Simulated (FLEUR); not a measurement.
## Energy of InPd along an even scaling of the cell

System: InPd (2 atoms in the cell).
Method: Kohn-Sham DFT of a periodic cell, LDA, all-electron, no spin polarisation (FLEUR MaX-R8.1 (later development tree)).

The 5 runs differ only in the geometry, by an even scaling of the cell at fixed fractional positions. The structure derives from a Materials Project entry.

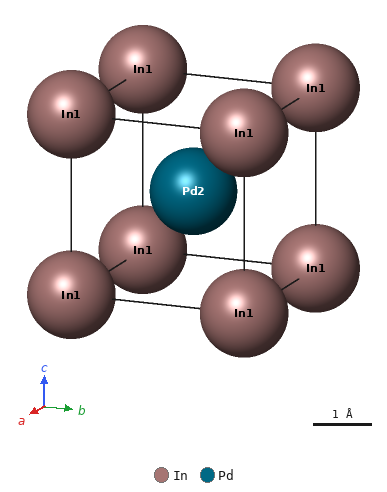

Figure 1. The structure of run 3 (spheres-only view of the cell of the calculation, seen slightly off an axis; atoms are numbered from 1 in the order of the input). An atom can appear more than once, as a periodic image.

## Input of run 3
```
<?xml version="1.0" encoding="UTF-8" standalone="no"?>
<fleurInput fleurInputVersion="0.39">
   <comment>
      InPd                                                                                                
   </comment>
   <calculationSetup>
      <cutoffs Kmax="4.3" Gmax="13.3" GmaxXC="13.3" numbands="0"/>
      <scfLoop itmax="60" minDistance="0.00001" maxIterBroyd="15" imix="Anderson" alpha="0.05" precondParam="0.0" spinf="2.0" sdNocoIR="T"/>
      <coreElectrons ctail="T" frcor="F" kcrel="0" coretail_lmax="0"/>
      <xcFunctional name="vwn" relativisticCorrections="F"/>
      <magnetism jspins="1"/>
      <soc l_soc="F" theta="0.0" phi="0.0" spav="F"/>
      <expertModes spex="0" secvar="F"/>
      <geometryOptimization l_f="F" forcealpha="1.0" forcemix="BFGS" epsdisp="0.00001" epsforce="0.00001"/>
      <ldaU l_linMix="F" mixParam="0.05" spinf="1.0"/>
   </calculationSetup>
   <cell>
      <bzIntegration valenceElectrons="39.0" mode="hist" fermiSmearingEnergy="0.00183747">
         <kPointListSelection listName="default-1"/>
         <!-- k-points included here -->
         <xi:include xmlns:xi="http://www.w3.org/2001/XInclude" href="kpts.xml"> </xi:include>
      </bzIntegration>
      <!-- symmetry operations included here -->
      <xi:include xmlns:xi="http://www.w3.org/2001/XInclude" href="sym.xml"> </xi:include>
      <bulkLattice scale="1.0000000000">
         <bravaisMatrix>
            <row-1>    6.1829661454471232     0.0000000000000000     0.0000000000000000</row-1>
            <row-2>    0.0000000000000000     6.1829661454471232     0.0000000000000000</row-2>
            <row-3>    0.0000000000000000     0.0000000000000000     6.1829661454471232</row-3>
         </bravaisMatrix>
      </bulkLattice>
   </cell>
   <atomSpecies>
      <species name="Indium (In)" element="In" atomicNumber="49">
         <mtSphere radius="2.28" gridPoints="777" logIncrement="0.017"/>
         <atomicCutoffs lmax="9" lnonsphr="9"/>
         <electronConfig flipSpins="F">
            <coreConfig>(1s1/2) (2s1/2) (2p1/2) (2p3/2) (3s1/2) (3p1/2) (3p3/2) (3d3/2) (3d5/2)</coreConfig>
            <valenceConfig>(4s1/2) (4p1/2) (4p3/2) (5s1/2) (4d3/2) (4d5/2) (5p1/2) (5p3/2)</valenceConfig>
            <stateOccupation state="(5p1/2)" spinUp="0.166667" spinDown="0.166667"/>
            <stateOccupation state="(5p3/2)" spinUp="0.333333" spinDown="0.333333"/>
         </electronConfig>
         <energyParameters s="5" p="5" d="4" f="4"/>
         <lo type="SCLO" l="0" n="4" eDeriv="0"/>
         <lo type="SCLO" l="1" n="4" eDeriv="0"/>
         <lo type="SCLO" l="1" n="4" eDeriv="1"/>
         <lo type="SCLO" l="2" n="4" eDeriv="2"/>
         <lo type="SCLO" l="3" n="4" eDeriv="2"/>
      </species>
      <species name="Palladium (Pd)" element="Pd" atomicNumber="46">
         <mtSphere radius="2.53" gridPoints="863" logIncrement="0.015"/>
         <atomicCutoffs lmax="10" lnonsphr="10"/>
         <electronConfig flipSpins="F">
            <coreConfig>(1s1/2) (2s1/2) (2p1/2) (2p3/2) (3s1/2) (3p1/2) (3p3/2) (3d3/2) (3d5/2)</coreConfig>
            <valenceConfig>(4s1/2) (4p1/2) (4p3/2) (5s1/2) (4d3/2) (4d5/2)</valenceConfig>
            <stateOccupation state="(5s1/2)" spinUp="0.500000" spinDown="0.500000"/>
            <stateOccupation state="(4d3/2)" spinUp="1.800000" spinDown="1.800000"/>
            <stateOccupation state="(4d5/2)" spinUp="2.700000" spinDown="2.700000"/>
         </electronConfig>
         <energyParameters s="5" p="5" d="4" f="4"/>
         <lo type="SCLO" l="0" n="4" eDeriv="0"/>
         <lo type="SCLO" l="1" n="4" eDeriv="0"/>
         <lo type="SCLO" l="1" n="4" eDeriv="1"/>
         <lo type="SCLO" l="2" n="4" eDeriv="2"/>
         <lo type="SCLO" l="3" n="4" eDeriv="2"/>
      </species>
   </atomSpecies>
   <atomGroups>
      <atomGroup species="Indium (In)">
         <relPos label="                   1">.0000000000 .0000000000 .0000000000</relPos>
         <force calculate="T" relaxXYZ="TTT"/>
      </atomGroup>
      <atomGroup species="Palladium (Pd)">
         <relPos label="                   2">1.000/2.000 1.000/2.000 1.000/2.000</relPos>
         <force calculate="T" relaxXYZ="TTT"/>
      </atomGroup>
   </atomGroups>
   <output dos="F" band="F" slice="F">
      <checks vchk="F" cdinf="F"/>
      <bandDOS minEnergy="-.5*Htr" maxEnergy="0.5*Htr" sigma="0.015" storeEVData="T"/>
      <vacuumDOS vacdos="F" integ="F" star="F" nstars="0" locx1="0.0" locy1="0.0" locx2="0.0" locy2="0.0" nstm="0" tworkf="0.0"/>
      <unfoldingBand unfoldBand="F" supercellX="1" supercellY="1" supercellZ="1"/>
      <plotting iplot="0" polar="F">
         <plot TwoD="T" vec1="  1.0  0.0  0.0" vec2="  0.0  1.0  0.0" vec3="  0.0  0.0  1.0" zero="  0.0  0.0  0.0" file="plot"/>
      </plotting>
      <chargeDensitySlicing numkpt="0" minEigenval="0.0" maxEigenval="0.0" nnne="0" pallst="F"/>
      <specialOutput eonly="F"/>
      <moessbauerParams electricFieldGradient="T" isomerShift="T" coreHyperfine="T" valenceHyperfine="T"/>
      <magneticCircularDichroism mcd="F" energyLo="-10.0" energyUp="0.0"/>
   </output>
  <!-- We include the file relax.xml here to enable relaxations (see documentation) -->
  <xi:include xmlns:xi="http://www.w3.org/2001/XInclude" href="relax.xml"> <xi:fallback/> </xi:include>
</fleurInput>
```

Command:
```bash
inpgen -f crystal.txt -profile fastHighL; fleur_MPI
```

Lattice vectors (Å) and fractional positions of run 3:
```
   3.271885    0.000000    0.000000
   0.000000    3.271885    0.000000
   0.000000    0.000000    3.271885
In  0.000000  0.000000  0.000000
Pd  0.500000  0.500000  0.500000
```

Run 2 has the same physical settings and fractional positions; its lattice vectors (Å) are:
```
   3.227665    0.000000    0.000000
   0.000000    3.227665    0.000000
   0.000000    0.000000    3.227665
```

## Results, with one run withheld

| run | volume per atom (Å³) | free energy per atom, from the lowest run given (meV) |
| --- | --- | --- |
| 1 | 16.462 | 0.00 |
| 2 | 16.813 | ? |
| 3 | 17.513 | 21.28 |
| 4 | 18.214 | 61.28 |
| 5 | 18.564 | 86.92 |

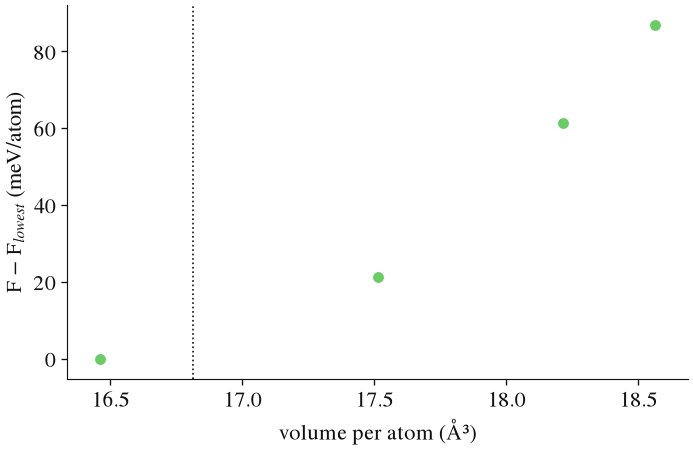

Figure 2. Free energy per atom of the runs given; the dotted line marks run 2.

Estimate the energy of run 2 from the others.

A quadratic polynomial in V^(−2/3) (the Birch–Murnaghan form), fitted to the 4 runs given, misses them by at most 0.21 meV per atom. With x = V^(−2/3) − 0.14747 Å⁻², it reads F = 28.129 − 8847.6 x + 6.8847e+05 x² (meV per atom). At run 2 it gives 1.30 meV per atom, and the run itself gives 0.77. The fit has its minimum at 16.564 Å³ per atom, where V d²F/dV² gives 140 GPa: the bulk modulus at this level, since symmetry fixes the shape and the positions. The fit misses that run by 0.53 meV per atom.

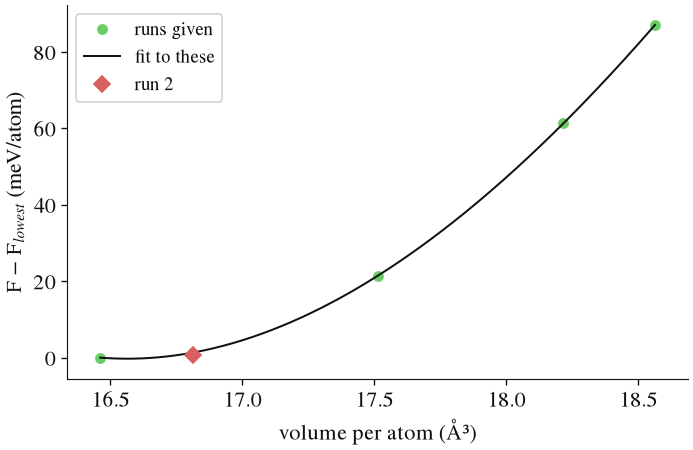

Figure 3. The fit and the withheld run.

## Output (run 2)
```
Welcome to FLEUR        (www.flapw.de)
      MaX-Release 8.1          (www.max-centre.eu)

 ========== k-point set info ==========
 Selected k-point list: default-1
 k-point list type: mesh
 8 x 8 x 8
 Number of k points: 35

 ------------Calculation Setup---------------------------
 Number of MPI-tasks      :            1
 Number of PE/node        :            1
 Number of OMP-threads    :            1
 Most efficient MPI parallelization for:
           1           5           7          35
 Additional eigenvalue parallelization possible
 Number of basis functions:          390
 Approximate size of matrices (H+S) per k-point:         0.002 GB
 --------------------------------------------------------

 Iteration:     1   Distance:       7.91522540 me/bohr^3

 Iteration:     2   Distance:       7.07523077 me/bohr^3

 Iteration:     3   Distance:       3.45004317 me/bohr^3

 Iteration:     4   Distance:       1.81572575 me/bohr^3

 Iteration:     5   Distance:       0.68984380 me/bohr^3

 Iteration:     6   Distance:       0.29590583 me/bohr^3

 Iteration:     7   Distance:       0.07732782 me/bohr^3

 Iteration:     8   Distance:       0.06218187 me/bohr^3

 Iteration:     9   Distance:       0.00936501 me/bohr^3

 Iteration:    10   Distance:       0.01428601 me/bohr^3

 Iteration:    11   Distance:       0.00062760 me/bohr^3

 Iteration:    12   Distance:       0.00049638 me/bohr^3

 Iteration:    13   Distance:       0.00007785 me/bohr^3

 Iteration:    14   Distance:       0.00000893 me/bohr^3

 ********************************************************************
 Run finished successfully
 Stop message:
   all done
 ********************************************************************
```

Time and hardware: 5 timed runs behind this (LDA equation of state; inputs of 2 atoms) needed 17 to 19 s of wall time each (median 18 s), on one thread of AMD EPYC 9R45 (Zen 5). The hosts were shared with other jobs.
